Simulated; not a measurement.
The input:

```yaml
crystal:
  lattice:
    - [1.4021288975, 0.8095194964, 6.9742947559]
    - [-1.4021288975, 0.8095194964, 6.9742947559]
    - [0.0, -1.6190389928, 6.9742947559]
  atoms:
    - { symbol: Ni, position: [0.0, 0.0, 0.0], spin: 1.0 }
    - { symbol: O, position: [0.378789, 0.378789, 0.378789] }
    - { symbol: O, position: [0.621211, 0.621211, 0.621211] }
hamiltonian:
  xc: pbesol
  pseudopotentials: { kind: paw }
magnetization:
  spin_polarized: true
kpoints:
  mp_grid: { grid: [11, 11, 11] }
  band_path:
    path:
      - [[0.0, 0.0, 0.0], [0.5, 0.0, 0.0], [0.5, 0.175648454, -0.175648454]]
      - [[0.824351546, 0.5, 0.175648454], [0.5, 0.5, 0.5], [0.0, 0.0, 0.0], [0.337824227, 0.0, -0.337824227]]
      - [[0.662175773, 0.337824227, 0.0], [0.5, 0.5, 0.0], [0.662175773, 0.662175773, 0.175648454], [0.5, 0.5, 0.5]]
      - [[0.5, 0.0, 0.0], [0.824351546, 0.337824227, 0.337824227]]
    npoints: 14
scf:
  occupations: { method: fermi_dirac, width: 0.05 }
  n_extra_bands: 7
output:
  forces: true
  stress: true
  eigenvalues: true
  fatbands: true
  write_density: true
  write_potential: true
  elf: true
  volumetric_format: npy
```

System: NiO$_{2}$, space group R-3m, 3 atoms in the primitive cell.

PBEsol, built-in PAW, collinear spin, ferromagnetic start that ends with little or no moment, no spin-orbit coupling, 11×11×11 k mesh, 420 eV cutoff.

What will the band structure look like? The path is Γ–L–B1|B–Z–Γ–X|Q–F–P1–Z|L–P.

The bands leave a gap. The gap along this path is 1.25 eV and indirect, from the valence-band top between B and Z to the conduction-band bottom between P1 and Z; the smallest direct gap is 1.45 eV, between P1 and Z. At Z the top valence band lies only 0.09 eV lower. The top valence band spans 0.9 eV and the lowest conduction band 1.1 eV. The direct gaps are 2.61 eV at L, 2.45 eV at Z and 2.47 eV at Γ.

The PAW data sets were made with another functional. LDA, GGA and most meta-GGA functionals understate gaps. The cell is at −4 GPa in this functional. The cell comes from a database of computed structures, and whether it is the stable form of this composition wasn't checked. In reduced coordinates of the cell that was run, L is (0.5, 0, 0), B1 is (0.5, 0.176, −0.176), B is (0.824, 0.5, 0.176), Z is (0.5, 0.5, 0.5), X is (0.338, 0, −0.338), Q is (0.662, 0.338, 0), F is (0.5, 0.5, 0), P1 is (0.662, 0.662, 0.176) and P is (0.824, 0.338, 0.338).

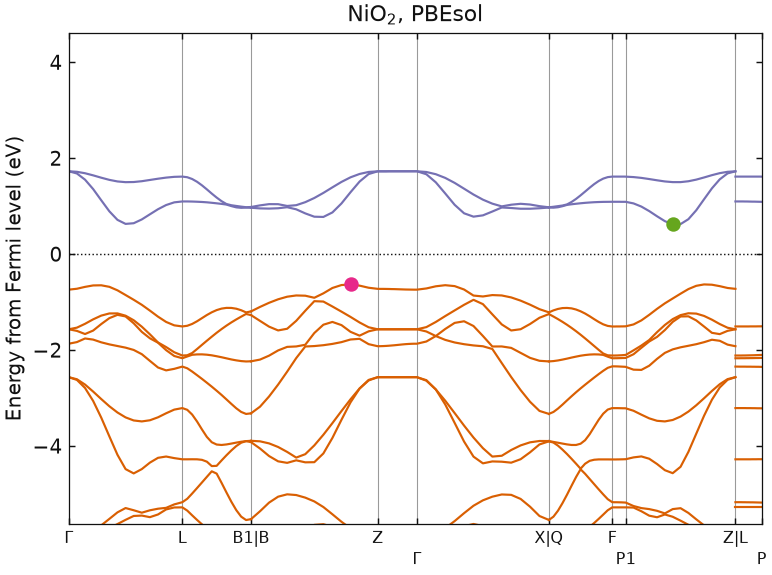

Band structure. Energies are counted from the Fermi level.

Run time: a run of the PBEsol band structure behind this (3 atoms in its input) took 34 s of wall time on one thread of Intel Xeon at 2.3 GHz, with a peak memory of 0.55 GiB. Launch command: `dft run input.yaml --threads 1 --pin off --max-ram 3584MiB --backend cpu --events-out ev --progress --plain --runs-dir out`. The host was shared, and the program was a development build.
